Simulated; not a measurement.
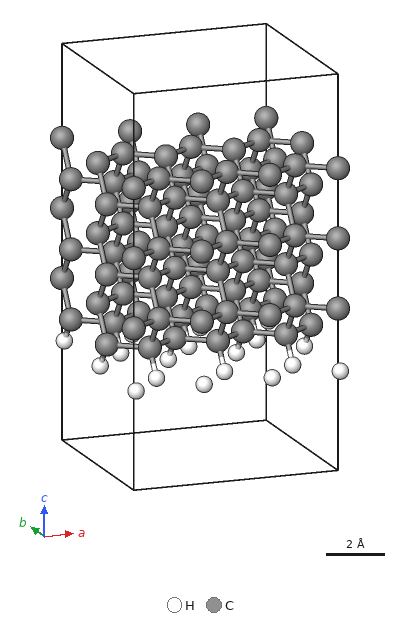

**Figure 1.** The input geometry (ball-and-stick view of the 3 × 2 repeat of the cell, with the vacuum cut short, seen slightly off an axis). An atom can appear more than once, as a periodic image. Near neighbours in the periodic cell (some may lie outside the picture): H has 1 C at 1.14 Å; C has 3 C at 1.54 Å and 1 H at 1.14 Å; C has 4 C at 1.54 Å; C has 3 C at 1.54 Å.

## Geometry relaxation, with input and output: C6H (part 1 of 3)

The run: geometry relaxation of C6H (slab, 14 atoms in the cell). Method and program: DFT PBE+D3(BJ), scalar-relativistic, plane waves, PAW, no spin polarisation.

The structure derives from an entry of the Crystallography Open Database. The input holds or restrains some coordinates. Forces given for the steps count only the free coordinates.

### Input
```yaml
crystal:
  lattice:
    - [2.5150999884, 0.0, 0.0]
    - [0.0, 3.5568885143, 0.0]
    - [0.0, 0.0, 24.2185560733]
  atoms:
    - { symbol: H, position: [0.5, 0.3149564418, 0.3509705523] }
    - { symbol: H, position: [0.0, 0.9350435582, 0.3509705523] }
    - { symbol: C, position: [0.5, 0.5, 0.3894041442] }
    - { symbol: C, position: [0.0, 0.75, 0.3894041442] }
    - { symbol: C, position: [0.0, 0.0, 0.4413292049] }
    - { symbol: C, position: [0.5, 0.25, 0.4413292049] }
    - { symbol: C, position: [0.5, 0.5, 0.4932542656] }
    - { symbol: C, position: [0.0, 0.75, 0.4932542656] }
    - { symbol: C, position: [0.0, 0.0, 0.5451793263] }
    - { symbol: C, position: [0.5, 0.25, 0.5451793263] }
    - { symbol: C, position: [0.5, 0.5, 0.597104387] }
    - { symbol: C, position: [0.0, 0.75, 0.597104387] }
    - { symbol: C, position: [0.0, 0.0, 0.6490294477] }
    - { symbol: C, position: [0.5, 0.25, 0.6490294477] }
basis:
  ecutwfc: 420
kpoints:
  mp_grid: { grid: [10, 8, 1] }
hamiltonian:
  xc: pbe
  dispersion: d3bj
scf:
  occupations: { method: gaussian, width: 0.05 }
output:
  forces: true
  eigenvalues: true
  write_density: true
  write_potential: true
  elf: true
  volumetric_format: npy
relax:
  adjacent_minimum: "off"
  f_tol: 0.03
  max_steps: 70
  constraints: [{ sites: [0, 1, 2, 3, 4, 5, 6, 7] }]
efield:
  axis: 3
  dipole_correction: true
```

Run on 2 threads of AMD EPYC (Zen 4), 64 GiB of memory available, shared host.

Launch command:
```bash
dft run input.yaml --threads 2 --pin off --max-ram 5120MiB --backend cpu --events-out ev --progress --plain --runs-dir out
```

### Log
```
Engine: dft, x86_64-unknown-linux-gnu
Pseudopotentials: kind: paw
Pseudopotential: H, paw, valence charge 1, recommended cutoff 420 eV (normal), H.paw
Pseudopotential: C, paw, valence charge 4, recommended cutoff 420 eV (normal), C.paw
Functional definition: PBE
  parameter kappa = 0.804
  parameter beta = 0.06672455060314922
  exchange = pbe_x(kappa = kappa, mu = beta*pi^2/3)
  correlation = pbe_c(beta = beta)
Crystal: 14 atoms, lattice volume = 216.658 Å³
Basis set: ecut = 420 eV, 4203 PW (Γ), exchange–correlation on 36×48×324 points (8 copies of the dense FFT grid, shifted against one another)
Bands: 39, of which v1, the nominal top of the filled ones, is band 25 counted from 1 (24 counted from 0)
Symmetry: 4 space group operations
Space group: Pma2 (ITA 28), of the structure as read, at distance tolerance 6.0e-5 Å
k-points: 30 of 80
Non-local potential: H, projectors of the file, l = 0: 2, l = 1: 1
Non-local potential: C, projectors of the file, l = 0: 2, l = 1: 2, l = 2: 1
PAW form: soft (Blöchl's): semilocal exchange-correlation on the pseudo side does not see the compensation charge
PAW one-centre angular grid: H, 110 points (default); XC on 64 Gauss nodes
PAW one-centre angular grid: C, 110 points (default); XC on 64 Gauss nodes
Initial density: superposition of atomic densities (neutral atoms: chi_scale 0, normalization atom), corrected by the library's trained network
Initial wavefunctions: pseudopotential atomic-orbital guess
Functional: x = pbe(κ = 0.804, μ = 0.2195149727645171), c = pbe(β = 0.06672455060314922)
SCF iter   1: F=—  HF=-3040.090633 eV  |F-HF|=—  |Δ(HF+E_count)|=         —  Δρ=7.26e-3  dr2=7.16e-1  ethr=1.77e-3  p=-0.041 e·Å  D=-3.41e-2 V/Å  ΔV_dip=0.83 eV  dr2_dipole=2.98e-1  V_vac-E_F(+/−)=5.12/4.30 eV  ⟨swp⟩=8.5  Hψ=7234  notcnv=0  defer=126
efield: sawtooth ramp at fractional position 0.9500 (placed from the atoms, in the widest stretch of the axis that holds none; the zero of the levels goes with the place), width 0.1000; the density the first Hamiltonian is built on has a dipole p = -0.041 e·Å; the dipole correction subtracts the counter field D = -3.41e-2 V/Å, which shifts the + side's vacuum level by +0.83 eV against the − side's; the planar-averaged density in the ramp window peaks in size at 1.3e-5 e/Å³
preconditioner: auto → LDOS  [metal: Δε(μ)=0.022 eV  Ē_g=15.508 eV  σ=0.050 eV  W_gap=0.24  n_scr=34 (ndim 8)  ℏωp=17.8 eV  f_vac=0.587  D(μ)=2.17/eV (n_scr^D=10)  β→1.0]
SCF iter   2: F=—  HF=-3040.024128 eV  |F-HF|=—  |Δ(HF+E_count)|=   6.65e-2  Δρ=4.08e-3  dr2=1.76e-1  ethr=1.43e-3  p=-0.153 e·Å  D=-1.27e-1 V/Å  ΔV_dip=3.09 eV  dr2_dipole=1.96e-2  V_vac-E_F(+/−)=5.74/2.66 eV  ⟨swp⟩=3.6  Hψ=1759  notcnv=0  defer=228
SCF iter   3: F=—  HF=-3040.045492 eV  |F-HF|=—  |Δ(HF+E_count)|=   2.14e-2  Δρ=4.85e-3  dr2=1.96e-1  ethr=3.52e-4  p=-0.133 e·Å  D=-1.11e-1 V/Å  ΔV_dip=2.68 eV  dr2_dipole=1.93e-2  V_vac-E_F(+/−)=5.92/3.24 eV  ⟨swp⟩=4.9  Hψ=2808  notcnv=0  defer=231
SCF iter   4: F=—  HF=-3039.994834 eV  |F-HF|=—  |Δ(HF+E_count)|=   5.07e-2  Δρ=1.15e-3  dr2=1.15e-2  ethr=3.52e-4  p=-0.180 e·Å  D=-1.50e-1 V/Å  ΔV_dip=3.64 eV  dr2_dipole=1.83e-4  V_vac-E_F(+/−)=5.95/2.32 eV  ⟨swp⟩=4.0  Hψ=2290  notcnv=0  defer=232
SCF iter   5: F=—  HF=-3039.994007 eV  |F-HF|=—  |Δ(HF+E_count)|=   8.27e-4  Δρ=5.86e-4  dr2=2.83e-3  ethr=2.30e-5  p=-0.173 e·Å  D=-1.45e-1 V/Å  ΔV_dip=3.50 eV  dr2_dipole=1.05e-3  V_vac-E_F(+/−)=6.01/2.51 eV  ⟨swp⟩=2.7  Hψ=1875  notcnv=0  defer=233
SCF iter   6: F=—  HF=-3039.993463 eV  |F-HF|=—  |Δ(HF+E_count)|=   5.45e-4  Δρ=2.56e-4  dr2=1.58e-4  ethr=5.65e-6  p=-0.182 e·Å  D=-1.52e-1 V/Å  ΔV_dip=3.67 eV  dr2_dipole=5.32e-8  V_vac-E_F(+/−)=6.02/2.35 eV  ⟨swp⟩=2.2  Hψ=1699  notcnv=0  defer=233
SCF iter   7: F=-3039.993499 eV  HF=-3039.993500 eV  |F-HF|=1.83e-6  |Δ(HF+E_count)|=   3.79e-5  Δρ=7.69e-5  dr2=1.32e-5  ethr=4.50e-8  p=-0.181 e·Å  D=-1.51e-1 V/Å  ΔV_dip=3.66 eV  dr2_dipole=4.52e-8  V_vac-E_F(+/−)=6.03/2.36 eV  ⟨swp⟩=29.8  Hψ=16672  notcnv=0
SCF 1 converged in 7 iterations: F = -3039.993499 eV  dr2 = 1.32e-5
  greatest PAW one-centre occupation: 0.647 electrons in one spin orbital (limit 2), on the C atom at site 9 (counted from 0), in its partial waves of l = 0
relax step   1: F+E_penalty+E_count = -3039.99349859 eV  Δ(F+E_penalty+E_count) = +0.000e0 eV  max|allowed force component| = 4.480e0 eV/Å  Δτ_max = 0.0000 Å  (7 SCF iters, dr2 threshold 2.25e-5 eV, accepted)
Initial density: handed on by an earlier stage of this run
Initial wavefunctions: those handed on with the density
iter 1 solved again at ethr=4.33e-4 eV; its pass at ethr=3.10e-3 eV (dr2=2.16e-1 eV) is discarded
SCF iter   1: F=—  HF=-3040.673226 eV  |F-HF|=—  |Δ(HF+E_count)|=         —  Δρ=1.05e-2  dr2=2.09e-1  ethr=4.33e-4  p=-0.181 e·Å  D=-1.51e-1 V/Å  ΔV_dip=3.66 eV  dr2_dipole=1.09e-3  V_vac-E_F(+/−)=6.09/2.42 eV  ⟨swp⟩=2.2  Hψ=4899  notcnv=0  defer=243
efield: sawtooth ramp at fractional position 0.9500 (handed on by an earlier solve), width 0.1000; the density the first Hamiltonian is built on has a dipole p = -0.181 e·Å; the dipole correction subtracts the counter field D = -1.51e-1 V/Å, which shifts the + side's vacuum level by +3.66 eV against the − side's; the planar-averaged density in the ramp window peaks in size at 4.2e-6 e/Å³
preconditioner: auto → LDOS  [insulator: Δε(μ)=0.227 eV  Ē_g=15.640 eV  σ=0.050 eV  W_gap=0.50  n_scr=34 (ndim 8)  ℏωp=17.8 eV  f_vac=0.593  D(μ)=1.16/eV (n_scr^D=6)  ε∞_Penn≈2.3  β→1.0]
SCF iter   2: F=—  HF=-3040.631437 eV  |F-HF|=—  |Δ(HF+E_count)|=   4.18e-2  Δρ=5.63e-3  dr2=8.68e-2  ethr=4.19e-4  p=-0.171 e·Å  D=-1.43e-1 V/Å  ΔV_dip=3.45 eV  dr2_dipole=1.25e-4  V_vac-E_F(+/−)=5.52/2.06 eV  ⟨swp⟩=3.5  Hψ=2068  notcnv=0  defer=243
SCF iter   3: F=—  HF=-3040.607555 eV  |F-HF|=—  |Δ(HF+E_count)|=   2.39e-2  Δρ=7.98e-4  dr2=4.64e-3  ethr=1.74e-4  p=-0.164 e·Å  D=-1.37e-1 V/Å  ΔV_dip=3.32 eV  dr2_dipole=7.32e-4  V_vac-E_F(+/−)=5.76/2.44 eV  ⟨swp⟩=3.1  Hψ=2196  notcnv=0  defer=235
SCF iter   4: F=—  HF=-3040.607093 eV  |F-HF|=—  |Δ(HF+E_count)|=   4.62e-4  Δρ=4.39e-4  dr2=1.49e-3  ethr=9.28e-6  p=-0.174 e·Å  D=-1.45e-1 V/Å  ΔV_dip=3.51 eV  dr2_dipole=3.79e-4  V_vac-E_F(+/−)=5.74/2.23 eV  ⟨swp⟩=3.0  Hψ=2175  notcnv=0  defer=236
SCF iter   5: F=—  HF=-3040.606951 eV  |F-HF|=—  |Δ(HF+E_count)|=   1.43e-4  Δρ=2.48e-4  dr2=4.28e-4  ethr=2.98e-6  p=-0.167 e·Å  D=-1.40e-1 V/Å  ΔV_dip=3.39 eV  dr2_dipole=1.47e-5  V_vac-E_F(+/−)=5.74/2.35 eV  ⟨swp⟩=2.1  Hψ=1603  notcnv=0  defer=236
SCF iter   6: F=—  HF=-3040.606891 eV  |F-HF|=—  |Δ(HF+E_count)|=   5.94e-5  Δρ=1.12e-4  dr2=3.81e-5  ethr=2.00e-7  p=-0.169 e·Å  D=-1.41e-1 V/Å  ΔV_dip=3.42 eV  dr2_dipole=1.56e-6  V_vac-E_F(+/−)=5.73/2.31 eV  ⟨swp⟩=25.9  Hψ=15384  notcnv=0
SCF iter   7: F=-3040.606900 eV  HF=-3040.606896 eV  |F-HF|=4.14e-6  |Δ(HF+E_count)|=   4.46e-6  Δρ=5.21e-5  dr2=6.84e-6  ethr=7.62e-8  p=-0.168 e·Å  D=-1.41e-1 V/Å  ΔV_dip=3.41 eV  dr2_dipole=8.98e-8  V_vac-E_F(+/−)=5.73/2.32 eV  ⟨swp⟩=20.5  Hψ=13521  notcnv=0
SCF 2 converged in 7 iterations: F = -3040.606900 eV  dr2 = 6.84e-6
  greatest PAW one-centre occupation: 0.651 electrons in one spin orbital (limit 2), on the C atom at site 13 (counted from 0), in its partial waves of l = 0
relax step   2: F+E_penalty+E_count = -3040.60689971 eV  Δ(F+E_penalty+E_count) = -6.134e-1 eV  max|allowed force component| = 2.030e0 eV/Å  Δτ_max = 0.1021 Å  (7 SCF iters, dr2 threshold 1.00e-4 eV, accepted)
iter 1 solved again at ethr=1.24e-3 eV; its pass at ethr=3.10e-3 eV (dr2=6.18e-1 eV) is discarded
SCF iter   1: F=—  HF=-3040.887523 eV  |F-HF|=—  |Δ(HF+E_count)|=         —  Δρ=1.93e-2  dr2=6.28e-1  ethr=1.24e-3  p=-0.168 e·Å  D=-1.41e-1 V/Å  ΔV_dip=3.41 eV  dr2_dipole=1.88e-3  V_vac-E_F(+/−)=5.62/2.21 eV  ⟨swp⟩=1.0  Hψ=5942  notcnv=0  defer=179
efield: sawtooth ramp at fractional position 0.9500 (handed on by an earlier solve), width 0.1000; the density the first Hamiltonian is built on has a dipole p = -0.168 e·Å; the dipole correction subtracts the counter field D = -1.41e-1 V/Å, which shifts the + side's vacuum level by +3.41 eV against the − side's; the planar-averaged density in the ramp window peaks in size at 4.2e-6 e/Å³
preconditioner: auto → LDOS  [metal: Δε(μ)=0.000 eV  Ē_g=15.815 eV  σ=0.050 eV  W_gap=0.00  n_scr=34 (ndim 8)  ℏωp=17.8 eV  f_vac=0.601  D(μ)=1.13/eV (n_scr^D=6)  β→1.0]
SCF iter   2: F=—  HF=-3040.742053 eV  |F-HF|=—  |Δ(HF+E_count)|=   1.45e-1  Δρ=8.97e-3  dr2=2.16e-1  ethr=1.24e-3  p=-0.138 e·Å  D=-1.15e-1 V/Å  ΔV_dip=2.79 eV  dr2_dipole=8.12e-4  V_vac-E_F(+/−)=4.98/2.20 eV  ⟨swp⟩=3.7  Hψ=2209  notcnv=0  defer=182
SCF iter   3: F=—  HF=-3040.670402 eV  |F-HF|=—  |Δ(HF+E_count)|=   7.17e-2  Δρ=1.20e-3  dr2=6.12e-3  ethr=4.33e-4  p=-0.151 e·Å  D=-1.26e-1 V/Å  ΔV_dip=3.04 eV  dr2_dipole=1.34e-6  V_vac-E_F(+/−)=5.22/2.18 eV  ⟨swp⟩=3.1  Hψ=2246  notcnv=0  defer=240
SCF iter   4: F=—  HF=-3040.670374 eV  |F-HF|=—  |Δ(HF+E_count)|=   2.80e-5  Δρ=6.39e-4  dr2=3.31e-3  ethr=1.22e-5  p=-0.142 e·Å  D=-1.18e-1 V/Å  ΔV_dip=2.87 eV  dr2_dipole=6.56e-4  V_vac-E_F(+/−)=5.20/2.33 eV  ⟨swp⟩=3.2  Hψ=2432  notcnv=0  defer=240
SCF iter   5: F=—  HF=-3040.669785 eV  |F-HF|=—  |Δ(HF+E_count)|=   5.89e-4  Δρ=3.09e-4  dr2=4.18e-4  ethr=6.61e-6  p=-0.150 e·Å  D=-1.25e-1 V/Å  ΔV_dip=3.04 eV  dr2_dipole=3.38e-5  V_vac-E_F(+/−)=5.20/2.16 eV  ⟨swp⟩=2.1  Hψ=1532  notcnv=0  defer=241
SCF iter   6: F=—  HF=-3040.669746 eV  |F-HF|=—  |Δ(HF+E_count)|=   3.88e-5  Δρ=1.50e-4  dr2=7.33e-5  ethr=2.00e-7  p=-0.148 e·Å  D=-1.24e-1 V/Å  ΔV_dip=2.99 eV  dr2_dipole=2.36e-7  V_vac-E_F(+/−)=5.19/2.20 eV  ⟨swp⟩=25.5  Hψ=15330  notcnv=0
SCF iter   7: F=-3040.669751 eV  HF=-3040.669761 eV  |F-HF|=9.80e-6  |Δ(HF+E_count)|=   1.49e-5  Δρ=7.19e-5  dr2=2.39e-5  ethr=1.47e-7  p=-0.148 e·Å  D=-1.24e-1 V/Å  ΔV_dip=2.99 eV  dr2_dipole=5.19e-7  V_vac-E_F(+/−)=5.18/2.19 eV  ⟨swp⟩=20.5  Hψ=13846  notcnv=0
SCF 3 converged in 7 iterations: F = -3040.669751 eV  dr2 = 2.39e-5
  greatest PAW one-centre occupation: 0.675 electrons in one spin orbital (limit 2), on the C atom at site 13 (counted from 0), in its partial waves of l = 0
relax step   3: F+E_penalty+E_count = -3040.66975098 eV  Δ(F+E_penalty+E_count) = -6.285e-2 eV  max|allowed force component| = 1.494e0 eV/Å  Δτ_max = 0.1721 Å  (7 SCF iters, dr2 threshold 1.00e-4 eV, accepted)
iter 1 solved again at ethr=5.89e-4 eV; its pass at ethr=3.10e-3 eV (dr2=2.94e-1 eV) is discarded
SCF iter   1: F=—  HF=-3040.895409 eV  |F-HF|=—  |Δ(HF+E_count)|=         —  Δρ=1.29e-2  dr2=2.82e-1  ethr=5.89e-4  p=-0.148 e·Å  D=-1.24e-1 V/Å  ΔV_dip=2.99 eV  dr2_dipole=3.55e-3  V_vac-E_F(+/−)=5.38/2.39 eV  ⟨swp⟩=1.3  Hψ=4659  notcnv=0  defer=227
efield: sawtooth ramp at fractional position 0.9500 (handed on by an earlier solve), width 0.1000; the density the first Hamiltonian is built on has a dipole p = -0.148 e·Å; the dipole correction subtracts the counter field D = -1.24e-1 V/Å, which shifts the + side's vacuum level by +2.99 eV against the − side's; the planar-averaged density in the ramp window peaks in size at 4.0e-6 e/Å³
preconditioner: auto → LDOS  [insulator: Δε(μ)=0.292 eV  Ē_g=15.568 eV  σ=0.050 eV  W_gap=0.64  n_scr=34 (ndim 8)  ℏωp=17.8 eV  f_vac=0.596  D(μ)=1.62/eV (n_scr^D=8)  ε∞_Penn≈2.3  β→1.0]
SCF iter   2: F=—  HF=-3040.829423 eV  |F-HF|=—  |Δ(HF+E_count)|=   6.60e-2  Δρ=5.39e-3  dr2=7.05e-2  ethr=5.64e-4  p=-0.154 e·Å  D=-1.29e-1 V/Å  ΔV_dip=3.12 eV  dr2_dipole=5.28e-4  V_vac-E_F(+/−)=5.44/2.32 eV  ⟨swp⟩=3.6  Hψ=2455  notcnv=0  defer=227
SCF iter   3: F=—  HF=-3040.811442 eV  |F-HF|=—  |Δ(HF+E_count)|=   1.80e-2  Δρ=7.43e-4  dr2=2.43e-3  ethr=1.41e-4  p=-0.148 e·Å  D=-1.24e-1 V/Å  ΔV_dip=3.00 eV  dr2_dipole=7.66e-5  V_vac-E_F(+/−)=5.40/2.40 eV  ⟨swp⟩=3.0  Hψ=2133  notcnv=0  defer=231
SCF iter   4: F=—  HF=-3040.811375 eV  |F-HF|=—  |Δ(HF+E_count)|=   6.67e-5  Δρ=4.48e-4  dr2=2.11e-3  ethr=4.86e-6  p=-0.157 e·Å  D=-1.31e-1 V/Å  ΔV_dip=3.17 eV  dr2_dipole=4.48e-4  V_vac-E_F(+/−)=5.42/2.24 eV  ⟨swp⟩=3.5  Hψ=2508  notcnv=0  defer=232
SCF iter   5: F=—  HF=-3040.810989 eV  |F-HF|=—  |Δ(HF+E_count)|=   3.86e-4  Δρ=1.78e-4  dr2=1.78e-4  ethr=4.23e-6  p=-0.150 e·Å  D=-1.25e-1 V/Å  ΔV_dip=3.03 eV  dr2_dipole=2.80e-5  V_vac-E_F(+/−)=5.42/2.39 eV  ⟨swp⟩=2.1  Hψ=1581  notcnv=0  defer=232
SCF iter   6: F=-3040.810982 eV  HF=-3040.810991 eV  |F-HF|=9.08e-6  |Δ(HF+E_count)|=   1.67e-6  Δρ=8.01e-5  dr2=2.28e-5  ethr=2.00e-7  p=-0.152 e·Å  D=-1.27e-1 V/Å  ΔV_dip=3.07 eV  dr2_dipole=9.80e-8  V_vac-E_F(+/−)=5.42/2.35 eV  ⟨swp⟩=23.8  Hψ=14631  notcnv=0
SCF 4 converged in 6 iterations: F = -3040.810982 eV  dr2 = 2.28e-5
  greatest PAW one-centre occupation: 0.665 electrons in one spin orbital (limit 2), on the C atom at site 13 (counted from 0), in its partial waves of l = 0
```

Time and hardware: the PBE+D3(BJ) relaxation behind this (14 atoms in its input) needed 64 s of wall time on 2 threads of AMD EPYC 9R14 (Zen 4). The machine was shared, so the time is rough. The program was a development build.
